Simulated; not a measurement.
# Lattice vibrations of LiBr along high-symmetry lines

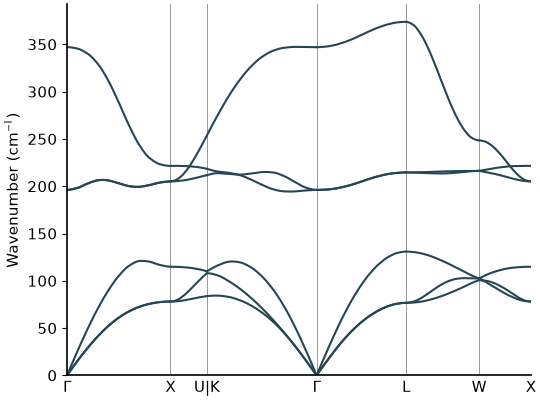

LiBr (space group Fm3̄m, No. 225); a = 5.310 Å. Frequencies computed with LDA from force constants that density-functional perturbation theory gave on 4 × 4 × 4 wavevectors (a plane-wave cutoff of 420 eV and 8 × 8 × 8 k-points), at the computed lattice constants.

Six branches are drawn, three for each of the two atoms of the primitive cell. On the lines shown the spectrum ends at 374 cm⁻¹, at L. A gap from 131 to 194 cm⁻¹ parts the acoustic from the optical branches on these lines. Along Γ–X, for example, the two lowest branches coincide: they are the transverse acoustic pair, which reaches 78.1 cm⁻¹ at X. The zero-point energy comes to 30.8 meV per atom. The LO–TO splitting is included. It puts the highest mode at Γ, approached from X, at 347 cm⁻¹; without it all modes there would lie at 196 cm⁻¹ or below.

| point | frequencies (cm⁻¹) |
| --- | --- |
| Γ | 0.0 (3×), 196 (2×), 347 |
| X | 78.1 (2×), 115, 205 (2×), 222 |
| U, K | 83.8, 108, 110, 212, 218, 254 |
| L | 76.7 (2×), 131, 215 (2×), 374 |
| W | 101, 102 (2×), 216 (2×), 248 |

Measured cost: 67 s on 4 threads of Arm Neoverse N1, shared host (DFPT phonons, LDA, LiBr, 2 atoms, k-mesh 8×8×8, cutoff 420 eV, q-mesh 4×4×4).
